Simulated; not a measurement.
**ZnCr2S4 (Kalininite): parallel and opposed starts**

Does ZnCr2S4 (Kalininite) prefer parallel or opposed moments?

Main program and level: unnamed code; PBE with U = 3.5 eV on Cr d; plane-wave spin-polarised DFT, collinear, default PAW files, self-consistent single point.

## Step 1: Set-up

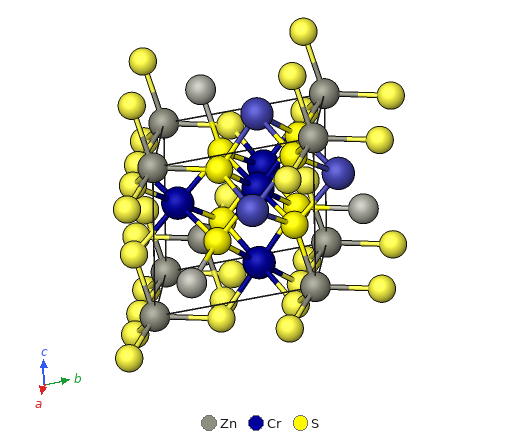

The cell as given, slightly off an axis (zinc grey, chromium blue, sulfur yellow). Some periodic images of atoms are drawn too.

## Step 2: Order 1, typed as ferro ++++

The density is converged from the given moments; the state reached depends on that start.

All moments start parallel, the simplest order.

input.yaml reads:

```yaml
crystal:
  lattice:
    - [0.0, 4.993, 4.993]
    - [4.993, 0.0, 4.993]
    - [4.993, 4.993, 0.0]
  atoms:
    - { symbol: Zn, position: [0.0, 0.0, 0.0] }
    - { symbol: Zn, position: [0.25, 0.25, 0.25] }
    - { symbol: Cr, position: [0.625, 0.625, 0.625], spin: 3.0 }
    - { symbol: Cr, position: [0.125, 0.625, 0.625], spin: 3.0 }
    - { symbol: Cr, position: [0.625, 0.625, 0.125], spin: 3.0 }
    - { symbol: Cr, position: [0.625, 0.125, 0.625], spin: 3.0 }
    - { symbol: S, position: [0.3842, 0.3842, 0.3842] }
    - { symbol: S, position: [0.4026, 0.8658, 0.8658] }
    - { symbol: S, position: [0.3842, 0.3842, 0.8474] }
    - { symbol: S, position: [0.8658, 0.4026, 0.8658] }
    - { symbol: S, position: [0.8474, 0.3842, 0.3842] }
    - { symbol: S, position: [0.8658, 0.8658, 0.8658] }
    - { symbol: S, position: [0.3842, 0.8474, 0.3842] }
    - { symbol: S, position: [0.8658, 0.8658, 0.4026] }
magnetization:
  spin_polarized: true
kpoints:
  mp_grid: { grid: [4, 4, 4] }
hamiltonian:
  xc: pbe
  hubbard: { sites: [{ species: Cr, l: d, u_eff: 3.5 }] }
scf:
  occupations: { method: fermi_dirac, width: 0.1 }
checkpoint:
  write: ground.run
  compress: false
  write_wavefunctions: false
  write_every: 100000
```

Started as:

```sh
$ dft run input.yaml --threads 4 --pin off --max-ram 15360MiB --backend cpu --events-out ev --progress --plain --runs-dir out
```

Numbers of over 12 decimals in the logs are rounded to 6 here.

Log:

```text
Zn: projections on atomic orbitals take those of the free atom [Ar] 3d10 4s2, of charge +0.00 (hamiltonian.pseudopotentials.projection_atoms); the dataset's partial waves leave at most 6.8e-7 of an orbital's norm unspanned inside its sphere
Cr: projections on atomic orbitals take those of the free atom [Ne] 3s2 3p6 3d5 4s1, of charge +0.00 (hamiltonian.pseudopotentials.projection_atoms); the dataset's partial waves leave at most 7.0e-7 of an orbital's norm unspanned inside its sphere
S: projections on atomic orbitals take those of the free atom [Ne] 3s2 3p4, of charge +0.00 (hamiltonian.pseudopotentials.projection_atoms); the dataset's partial waves leave at most 1.6e-7 of an orbital's norm unspanned inside its sphere
Engine: dft, aarch64-unknown-linux-gnu
Pseudopotentials: kind: paw
Pseudopotential: Zn, paw, valence charge 12, recommended cutoff 420 eV (normal), Zn.paw
Pseudopotential: Cr, paw, valence charge 14, recommended cutoff 420 eV (normal), Cr.paw
Pseudopotential: S, paw, valence charge 6, recommended cutoff 420 eV (normal), S.paw
Functional definition: PBE
  parameter kappa = 0.804
  parameter beta = 0.066725
  exchange = pbe_x(kappa = kappa, mu = beta*pi^2/3)
  correlation = pbe_c(beta = beta)
Crystal: 14 atoms, lattice volume = 248.951 Å³
Basis set: ecut = 420 eV, 4909 PW (Γ)
Bands: 84, of which v1, the nominal top of the filled ones, is band 64 counted from 1 (63 counted from 0)
Symmetry: 48 space group operations
Space group: Fd-3m (ITA 227), of the structure as read, at distance tolerance 6.3e-5 Å
Magnetic group: BNS 227.128 (UNI 1630), of the structure as read, at distance tolerance 6.3e-5 Å
k-points: 8 of 64
Non-local potential: Zn, projectors of the file, l = 0: 2, l = 1: 2, l = 2: 3, l = 3: 1
Non-local potential: Cr, projectors of the file, l = 0: 3, l = 1: 2, l = 2: 3, l = 3: 1
Non-local potential: S, projectors of the file, l = 0: 2, l = 1: 2, l = 2: 2
PAW form: soft (Blöchl's): semilocal exchange-correlation on the pseudo side does not see the compensation charge
PAW one-centre angular grid: Zn, 590 points (default); XC on 64 Gauss nodes
PAW one-centre angular grid: Cr, 590 points (default); XC on 64 Gauss nodes
PAW one-centre angular grid: S, 110 points (default); XC on 64 Gauss nodes
Initial density: superposition of atomic densities (chi_scale 0.1, normalization cell, long waves kept (reshape's long-wave potential 0.01 eV rms))
Starting moments: Σ|m| = 12 μB on 4 of 14 sites
Initial wavefunctions: pseudopotential atomic-orbital guess
Functional: x = pbe(κ = 0.804, μ = 0.219515), c = pbe(β = 0.066725)
SCF iter   1: F=—  HF=-27365.178585 eV  |F-HF|=—  |Δ(HF+E_count)|=         —  Δρ=3.24e-2 (↑3.24e-2 ↓2.98e-2)  dr2=5.66e0  dr2_m=8.80e-1  M=12.000 μB ∫|m|=14.718 μB  β_m=1.00  ethr=3.10e-3  ⟨swp⟩=6.7  Hψ=5121  notcnv=0  defer=1
preconditioner: auto → Resta (q_TF=auto, 2.442 Å⁻¹)  ε∞=7.4  [insulator: Δε(μ)=0.657 eV  Ē_g=9.110 eV  σ=0.100 eV  W_gap=0.91  n_scr=58 (ndim 8)  ℏωp=23.1 eV  f_vac=0.000  D(μ)=0.24/eV (n_scr^D=0)  ε∞_Penn≈7.4]
spin=Collinear: Resta preconditioning applied to the charge; magnetization (m = ρ↑ − ρ↓) channel mixes plain (no charge-response kernel on spin).
SCF iter   2: F=—  HF=-27367.112616 eV  |F-HF|=—  |Δ(HF+E_count)|=    1.93e0  Δρ=1.61e-2 (↑1.42e-2 ↓1.61e-2)  dr2=2.23e0  dr2_m=5.27e-2  M=12.000 μB ∫|m|=15.631 μB  β_m=1.00  ethr=3.10e-3  ⟨swp⟩=2.2  Hψ=2475  notcnv=0  defer=105
SCF iter   3: F=—  HF=-27367.374086 eV  |F-HF|=—  |Δ(HF+E_count)|=   2.61e-1  Δρ=7.34e-3 (↑7.34e-3 ↓6.93e-3)  dr2=5.43e-1  dr2_m=4.48e-3  M=12.000 μB ∫|m|=15.801 μB  β_m=1.00  ethr=1.74e-3  ⟨swp⟩=2.8  Hψ=1781  notcnv=0  defer=105
SCF iter   4: F=—  HF=-27367.659393 eV  |F-HF|=—  |Δ(HF+E_count)|=   2.85e-1  Δρ=2.38e-3 (↑2.38e-3 ↓2.12e-3)  dr2=4.70e-2  dr2_m=1.24e-3  M=12.000 μB ∫|m|=15.713 μB  β_m=0.30  ethr=4.24e-4  ⟨swp⟩=2.9  Hψ=1980  notcnv=0  defer=105
SCF iter   5: F=—  HF=-27367.894297 eV  |F-HF|=—  |Δ(HF+E_count)|=   2.35e-1  Δρ=1.52e-3 (↑1.23e-3 ↓1.52e-3)  dr2=1.18e-2  dr2_m=1.73e-3  M=12.000 μB ∫|m|=15.618 μB  β_m=0.30  ethr=3.67e-5  ⟨swp⟩=2.6  Hψ=2227  notcnv=0  defer=108
SCF iter   6: F=—  HF=-27368.025682 eV  |F-HF|=—  |Δ(HF+E_count)|=   1.31e-1  Δρ=1.43e-3 (↑1.43e-3 ↓1.25e-3)  dr2=2.40e-3  dr2_m=3.52e-3  M=12.000 μB ∫|m|=15.507 μB  β_m=0.30  ethr=9.23e-6  ⟨swp⟩=2.1  Hψ=1773  notcnv=0  defer=108
SCF iter   7: F=—  HF=-27368.099220 eV  |F-HF|=—  |Δ(HF+E_count)|=   7.35e-2  Δρ=1.44e-3 (↑1.44e-3 ↓1.32e-3)  dr2=2.75e-4  dr2_m=4.29e-3  M=12.000 μB ∫|m|=15.416 μB  β_m=0.30  ethr=1.87e-6  ⟨swp⟩=2.1  Hψ=2069  notcnv=0  defer=108
SCF iter   8: F=—  HF=-27368.140623 eV  |F-HF|=—  |Δ(HF+E_count)|=   4.14e-2  Δρ=1.78e-3 (↑1.78e-3 ↓1.21e-3)  dr2=1.23e-3  dr2_m=5.09e-3  M=12.000 μB ∫|m|=15.327 μB  β_m=0.30  ethr=2.15e-7  ⟨swp⟩=2.0  Hψ=2286  notcnv=0  defer=108
SCF iter   9: F=—  HF=-27368.165244 eV  |F-HF|=—  |Δ(HF+E_count)|=   2.46e-2  Δρ=1.80e-3 (↑1.80e-3 ↓1.14e-3)  dr2=1.76e-3  dr2_m=4.90e-3  M=12.000 μB ∫|m|=15.253 μB  β_m=0.30  ethr=2.15e-7  ⟨swp⟩=2.0  Hψ=2191  notcnv=0  defer=108
SCF iter  10: F=—  HF=-27368.182894 eV  |F-HF|=—  |Δ(HF+E_count)|=   1.76e-2  Δρ=2.84e-3 (↑2.84e-3 ↓5.34e-4)  dr2=1.88e-2  dr2_m=6.38e-3  M=12.000 μB ∫|m|=15.164 μB  β_m=0.30  ethr=2.15e-7  ⟨swp⟩=2.2  Hψ=2328  notcnv=0  defer=108
[...]
SCF iter  13: F=—  HF=-27368.199821 eV  |F-HF|=—  |Δ(HF+E_count)|=   3.85e-3  Δρ=1.21e-3 (↑1.21e-3 ↓7.48e-4)  dr2=7.95e-4  dr2_m=2.19e-3  M=12.000 μB ∫|m|=15.042 μB  β_m=0.30  ethr=2.15e-7  ⟨swp⟩=2.1  Hψ=1781  notcnv=0  defer=108
SCF iter  14: F=—  HF=-27368.202456 eV  |F-HF|=—  |Δ(HF+E_count)|=   2.64e-3  Δρ=9.93e-4 (↑4.17e-4 ↓9.93e-4)  dr2=1.29e-3  dr2_m=1.10e-3  M=12.000 μB ∫|m|=15.022 μB  β_m=0.30  ethr=2.15e-7  ⟨swp⟩=2.1  Hψ=2273  notcnv=0  defer=108
SCF iter  15: F=—  HF=-27368.203959 eV  |F-HF|=—  |Δ(HF+E_count)|=   1.50e-3  Δρ=8.71e-4 (↑8.71e-4 ↓6.63e-4)  dr2=1.53e-4  dr2_m=1.34e-3  M=12.000 μB ∫|m|=14.981 μB  β_m=0.30  ethr=2.15e-7  ⟨swp⟩=2.0  Hψ=2227  notcnv=0  defer=108
Mixer restart at iter 15: flushing history
spin-set hold released at iteration 15 (site moments contracting): the magnetisation degrees of freedom join the quasi-Newton model from the next iteration; the mixer history was flushed
SCF iter  16: F=—  HF=-27368.205213 eV  |F-HF|=—  |Δ(HF+E_count)|=   1.25e-3  Δρ=7.41e-4 (↑7.41e-4 ↓5.98e-4)  dr2=7.90e-5  dr2_m=1.02e-3  M=12.000 μB ∫|m|=14.956 μB  β_m=0.41  ethr=1.19e-7  ⟨swp⟩=2.0  Hψ=1780  notcnv=0  defer=108
SCF iter  17: F=—  HF=-27368.207870 eV  |F-HF|=—  |Δ(HF+E_count)|=   2.66e-3  Δρ=4.75e-4 (↑4.75e-4 ↓2.59e-4)  dr2=1.57e-4  dr2_m=3.05e-4  M=12.000 μB ∫|m|=14.864 μB  β_m=0.60  ethr=6.17e-8  ⟨swp⟩=2.5  Hψ=2545  notcnv=0  defer=109
SCF iter  18: F=—  HF=-27368.208412 eV  |F-HF|=—  |Δ(HF+E_count)|=   5.42e-4  Δρ=7.08e-5 (↑6.77e-5 ↓7.08e-5)  dr2=4.89e-5  dr2_m=5.52e-7  M=12.000 μB ∫|m|=14.791 μB  β_m=0.67  ethr=6.17e-8  ⟨swp⟩=2.5  Hψ=2445  notcnv=0  defer=109
SCF iter  19: F=—  HF=-27368.208433 eV  |F-HF|=—  |Δ(HF+E_count)|=   2.09e-5  Δρ=1.90e-5 (↑7.39e-6 ↓1.90e-5)  dr2=2.01e-6  dr2_m=1.58e-7  M=12.000 μB ∫|m|=14.793 μB  β_m=0.83  ethr=3.82e-8  ⟨swp⟩=2.2  Hψ=1822  notcnv=0  defer=106
SCF iter  20: F=—  HF=-27368.208435 eV  |F-HF|=—  |Δ(HF+E_count)|=   1.84e-6  Δρ=7.07e-6 (↑7.07e-6 ↓5.17e-6)  dr2=3.55e-7  dr2_m=1.02e-8  M=12.000 μB ∫|m|=14.794 μB  β_m=0.76  ethr=1.57e-9  ⟨swp⟩=2.0  Hψ=1872  notcnv=0  defer=106
SCF iter  21: F=-27368.208434 eV  HF=-27368.208435 eV  |F-HF|=8.30e-8  |Δ(HF+E_count)|=   5.56e-8  Δρ=3.03e-6 (↑3.03e-6 ↓2.48e-6)  dr2=3.98e-8  dr2_m=1.57e-9  M=12.000 μB ∫|m|=14.794 μB  ethr=7.81e-11  ⟨swp⟩=1.1  Hψ=3280  notcnv=0
SCF 1 converged in 21 iterations: F = -27368.208434 eV  dr2 = 3.98e-8
  greatest PAW one-centre occupation: 1.000 electrons in one spin orbital (limit 2), on the Cr atom at site 5 (counted from 0), in its partial waves of l = 0
SCF converged after 21 iterations
Magnetization: 12.0002 μB (70.0001 up, 57.9999 down)
Absolute magnetization: 14.7946 μB (∫|ρ↑−ρ↓|, with the PAW one-centre terms)
Spin contamination: 0.5446 ħ² per cell (⟨S²⟩ above its minimum at these occupations)
Per-site moments (μB) at R_I (Å): [(0.00245942, 0.957478), (0.00245942, 0.957478), (2.912766, 0.993356), (2.912766, 0.993356), (2.912766, 0.993356), (2.912766, 0.993356), (-0.127225, 0.957478), (-0.127225, 0.957478), (-0.127225, 0.957478), (-0.127225, 0.957478), (-0.127225, 0.957478), (-0.127225, 0.957478), (-0.127225, 0.957478), (-0.127225, 0.957478)]
Free energy (F): -27368.208434 eV
Harris-Foulkes:  -27368.208435 eV  (|F-HF|=8.30e-8)
Internal energy: -27368.206579 eV  (E = F + TS)
E sigma→0 (E₀):  -27368.207507 eV
Entropy (-TS):   -0.001855 eV (-0.132 meV/atom)
Fermi energy:    8.705543 eV
--- Per-component energies (eV) ---
  E_band       = -1042.951033
  E_kinetic    = 2487.832890
  E_local      = -12638.216152  (includes V_loc(G=0)·N_el)
  E_nonlocal   = 1780.320784
  E_hartree    = 5328.556013
  E_xc         = -1609.599686
  E_vxc        = -1515.346324  (∫ρ·V_xc dr)
  E_hubbard    = 7.600727  (on-site DFT+U / exact-exchange correction)
  E_vhub       = -17.509338  (the Hubbard potential's part of the band-sum identity)
  E_paw        = -13245.353016  (= ΣΔE_a)
  E_vpaw       = -1797.123525  (= ΣTr[D̂ρ^β])
  E_aug_tail   = 0.000831  (compensation charges beyond the density's cutoff)
  E_ewald      = -9479.348970
  E_smearing   = -0.001855  (= −TS)
  E_closure    = -0.000000  (closes the sum)
  Σ components = -27368.208434   (vs F -27368.208434, Δ=0.00e0)
Occupation matrices written to <dir>
```

Wall time 15 s (4 threads of Arm Neoverse V1, shared host); peak memory 1 GiB; 55 s of CPU time.

Site moment by atom:

```tsv
atom	site moment (μB)
Zn1	0.00
Zn2	0.00
Cr3	2.91
Cr4	2.91
Cr5	2.91
Cr6	2.91
S7	-0.13
S8	-0.13
S9	-0.13
S10	-0.13
S11	-0.13
S12	-0.13
S13	-0.13
S14	-0.13
```

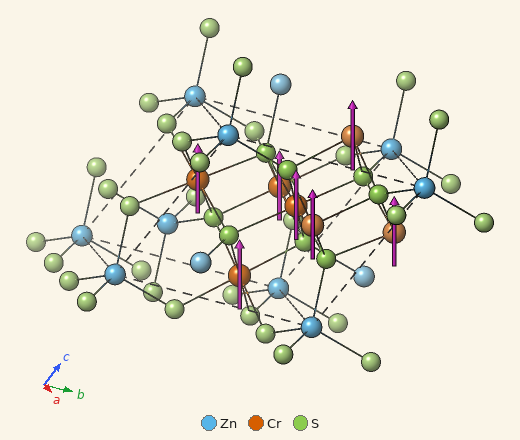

Site moment as arrows, the longest 2.91 μB. Up and down stand for the sign. Arrows give size and sign along the axis of quantisation, drawn up and down the page. Some periodic images of atoms are drawn too.

The run ends ferromagnetic, with moments up to 2.91 μB.

## Step 3: Run 2 (antiferro ++−−)

Now an order with opposed moments, at the same cutoff and smearing.

To compare like with like, the orbital state of the lowest run so far is carried over.

input.yaml reads:

```yaml
crystal:
  lattice:
    - [0.0, 4.993, 4.993]
    - [4.993, 0.0, 4.993]
    - [4.993, 4.993, 0.0]
  atoms:
    - { symbol: Zn, position: [0.0, 0.0, 0.0] }
    - { symbol: Zn, position: [0.25, 0.25, 0.25] }
    - { symbol: Cr, position: [0.625, 0.625, 0.625], spin: 3.0 }
    - { symbol: Cr, position: [0.125, 0.625, 0.625], spin: 3.0 }
    - { symbol: Cr, position: [0.625, 0.625, 0.125], spin: -3.0 }
    - { symbol: Cr, position: [0.625, 0.125, 0.625], spin: -3.0 }
    - { symbol: S, position: [0.3842, 0.3842, 0.3842] }
    - { symbol: S, position: [0.4026, 0.8658, 0.8658] }
    - { symbol: S, position: [0.3842, 0.3842, 0.8474] }
    - { symbol: S, position: [0.8658, 0.4026, 0.8658] }
    - { symbol: S, position: [0.8474, 0.3842, 0.3842] }
    - { symbol: S, position: [0.8658, 0.8658, 0.8658] }
    - { symbol: S, position: [0.3842, 0.8474, 0.3842] }
    - { symbol: S, position: [0.8658, 0.8658, 0.4026] }
magnetization:
  spin_polarized: true
kpoints:
  mp_grid: { grid: [4, 4, 4] }
hamiltonian:
  xc: pbe
  hubbard:
    occupation_matrices:
      a2_more:
        matrix:
          - [0.5092, -0.0055, -0.0055, 0.0, -0.0109]
          - [-0.0055, 0.9867, -0.0009, -0.0095, 0.0009]
          - [-0.0055, -0.0009, 0.9867, 0.0095, 0.0009]
          - [0.0, -0.0095, 0.0095, 0.5092, 0.0]
          - [-0.0109, 0.0009, 0.0009, 0.0, 0.9867]
      a2_less:
        matrix:
          - [0.2622, -0.0001, -0.0001, 0.0, -0.0003]
          - [-0.0001, 0.0567, -0.001, -0.0003, 0.001]
          - [-0.0001, -0.001, 0.0567, 0.0003, 0.001]
          - [0.0, -0.0003, 0.0003, 0.2622, 0.0]
          - [-0.0003, 0.001, 0.001, 0.0, 0.0567]
      a3_more:
        matrix:
          - [0.5092, 0.0055, -0.0055, 0.0, 0.0109]
          - [0.0055, 0.9867, 0.0009, 0.0095, 0.0009]
          - [-0.0055, 0.0009, 0.9867, 0.0095, -0.0009]
          - [0.0, 0.0095, 0.0095, 0.5092, 0.0]
          - [0.0109, 0.0009, -0.0009, 0.0, 0.9867]
      a3_less:
        matrix:
          - [0.2622, 0.0001, -0.0001, 0.0, 0.0003]
          - [0.0001, 0.0567, 0.001, 0.0003, 0.001]
          - [-0.0001, 0.001, 0.0567, 0.0003, -0.001]
          - [0.0, 0.0003, 0.0003, 0.2622, 0.0]
          - [0.0003, 0.001, -0.001, 0.0, 0.0567]
      a4_more:
        matrix:
          - [0.5092, 0.0055, 0.0055, 0.0, -0.0109]
          - [0.0055, 0.9867, -0.0009, 0.0095, -0.0009]
          - [0.0055, -0.0009, 0.9867, -0.0095, -0.0009]
          - [0.0, 0.0095, -0.0095, 0.5092, 0.0]
          - [-0.0109, -0.0009, -0.0009, 0.0, 0.9867]
      a4_less:
        matrix:
          - [0.2622, 0.0001, 0.0001, 0.0, -0.0003]
          - [0.0001, 0.0567, -0.001, 0.0003, -0.001]
          - [0.0001, -0.001, 0.0567, -0.0003, -0.001]
          - [0.0, 0.0003, -0.0003, 0.2622, 0.0]
          - [-0.0003, -0.001, -0.001, 0.0, 0.0567]
      a5_more:
        matrix:
          - [0.5092, -0.0055, 0.0055, 0.0, 0.0109]
          - [-0.0055, 0.9867, 0.0009, -0.0095, -0.0009]
          - [0.0055, 0.0009, 0.9867, -0.0095, 0.0009]
          - [0.0, -0.0095, -0.0095, 0.5092, 0.0]
          - [0.0109, -0.0009, 0.0009, 0.0, 0.9867]
      a5_less:
        matrix:
          - [0.2622, -0.0001, 0.0001, 0.0, 0.0003]
          - [-0.0001, 0.0567, 0.001, -0.0003, -0.001]
          - [0.0001, 0.001, 0.0567, -0.0003, 0.001]
          - [0.0, -0.0003, -0.0003, 0.2622, 0.0]
          - [0.0003, -0.001, 0.001, 0.0, 0.0567]
    sites:
      - { site: 2, l: d, u_eff: 3.5, starting_ns: [{ spin: up, occupation_matrix: a2_more }, { spin: down, occupation_matrix: a2_less }] }
      - { site: 3, l: d, u_eff: 3.5, starting_ns: [{ spin: up, occupation_matrix: a3_more }, { spin: down, occupation_matrix: a3_less }] }
      - { site: 4, l: d, u_eff: 3.5, starting_ns: [{ spin: up, occupation_matrix: a4_less }, { spin: down, occupation_matrix: a4_more }] }
      - { site: 5, l: d, u_eff: 3.5, starting_ns: [{ spin: up, occupation_matrix: a5_less }, { spin: down, occupation_matrix: a5_more }] }
scf:
  occupations: { method: fermi_dirac, width: 0.1 }
  lower_state_search: "off"
checkpoint:
  write: ground.run
  compress: false
  write_wavefunctions: false
  write_every: 100000
```

Log:

```text
Warning: crystal.symmetry: narrowed to the stabiliser of the occupation matrices — unitary ops 8 → 4, anti-unitary 8 → 4; lowered by the specified shells (site 2, l: d), (site 3, l: d), (site 4, l: d), (site 5, l: d); largest admitted image defect 4.4e-16, smallest excluded 1.1e-4 — at a rounding scale rather than a splitting's, so precision (not physics) most likely lowered the group: (i) a fixed point transcribed at too few decimals — re-emit the block at full precision (to 7 decimals or more, rounded to nearest) from a symmetrised source (a converged report's `n_mat` / `n_mat_spinor`) (of a frozen-density pass: [rest of the remark cut]
[...]
Crystal: 14 atoms, lattice volume = 248.951 Å³
Basis set: ecut = 420 eV, 4909 PW (Γ)
Bands: 84, of which v1, the nominal top of the filled ones, is band 64 counted from 1 (63 counted from 0)
Symmetry: 4 space group operations
k-points: 24 of 64
[...]
Starting moments: Σ|m| = 12 μB on 4 of 14 sites
[...]
SCF iter   1: F=—  HF=-27367.418718 eV  |F-HF|=—  |Δ(HF+E_count)|=         —  Δρ=3.73e-2 (↑3.73e-2 ↓3.73e-2)  dr2=8.53e0  dr2_m=1.14e0  M=0.000 μB ∫|m|=13.372 μB  β_m=1.00  ethr=3.10e-3  ⟨swp⟩=6.1  Hψ=15414  notcnv=0  defer=45
[...]
SCF iter  14: F=-27368.052266 eV  HF=-27368.052266 eV  |F-HF|=2.24e-9  |Δ(HF+E_count)|=   3.40e-8  Δρ=1.14e-6 (↑1.14e-6 ↓1.12e-6)  dr2=5.93e-9  dr2_m=1.25e-9  M=0.000 μB ∫|m|=14.137 μB  ethr=7.81e-11  ⟨swp⟩=3.0  Hψ=8623  notcnv=0
SCF 1 converged in 14 iterations: F = -27368.052266 eV  dr2 = 5.93e-9
[...]
SCF converged after 14 iterations
Magnetization: 0.0000 μB (64.0000 up, 64.0000 down)
Absolute magnetization: 14.1439 μB (∫|ρ↑−ρ↓|, with the PAW one-centre terms)
[...]
Per-site moments (μB) at R_I (Å): [(-1.020143321161808e-7, 0.957478), (-1.0201433230319047e-7, 0.957478), (2.850771, 0.993356), (2.850771, 0.993356), (-2.850771, 0.993356), (-2.850771, 0.993356), (0.038461, 0.957478), (0.038461, 0.957478), (-0.038462, 0.957478), (-0.038462, 0.957478), (0.038461, 0.957478), (0.038461, 0.957478), (-0.038462, 0.957478), (-0.038462, 0.957478)]
Free energy (F): -27368.052266 eV
[...]
Internal energy: -27368.050920 eV  (E = F + TS)
E sigma→0 (E₀):  -27368.051593 eV
Entropy (-TS):   -0.001346 eV (-0.096 meV/atom)
Fermi energy:    8.670981 eV
[...]
--- Specified on-site occupations, and those of the state reported ---
  electrons in the specified blocks: 18.6920 specified, 18.6870 found
  site 4 (l=d) ↓: largest change of an orbital's occupation 0.0294; electrons 3.9785 specified, 3.9479 found; spectral distance 0.0266
[...]
site 2 (l=d) ↑: largest change of an orbital's occupation 0.0294; electrons 3.9785 specified, 3.9479 found; spectral distance 0.0266
[...]
Occupation matrices written to <dir>
```

Wall time 32 s (4 threads); peak memory 1.5 GiB; 2 min of CPU time.

Site moment by atom:

```tsv
atom	site moment (μB)
Zn1	0.00
Zn2	0.00
Cr3	2.85
Cr4	2.85
Cr5	-2.85
Cr6	-2.85
S7	0.04
S8	0.04
S9	-0.04
S10	-0.04
S11	0.04
S12	0.04
S13	-0.04
S14	-0.04
```

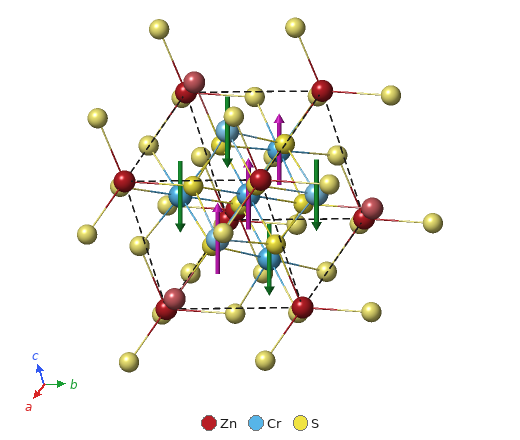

Site moment as arrows, the longest 2.85 μB. Up and down stand for the sign. Arrows give size and sign along the axis of quantisation, drawn up and down the page. The two directions have two colours. Some periodic images of atoms are drawn too.

The run ends antiferromagnetic, with moments up to 2.85 μB, 11.2 meV an atom above the first run in free energy.

(Continued in part 2 of 2.)

[Logs and program files are shortened in this print: banners, set-up blocks, solver, clock and traceback lines can be left out without a mark of their own.]

[Logs are printed without paths, hosts, clocks, repeated set-up lines and the standing remarks that a program may print on its own settings, such as how far it seeks lower states.]

[Hosts, paths, dates, database ids (printed as entryN), source tags and the programs' standing remarks are cut or masked in the printed files.]

[Where a cell is said to come from a database of computed structures, the database is the Materials Project.]
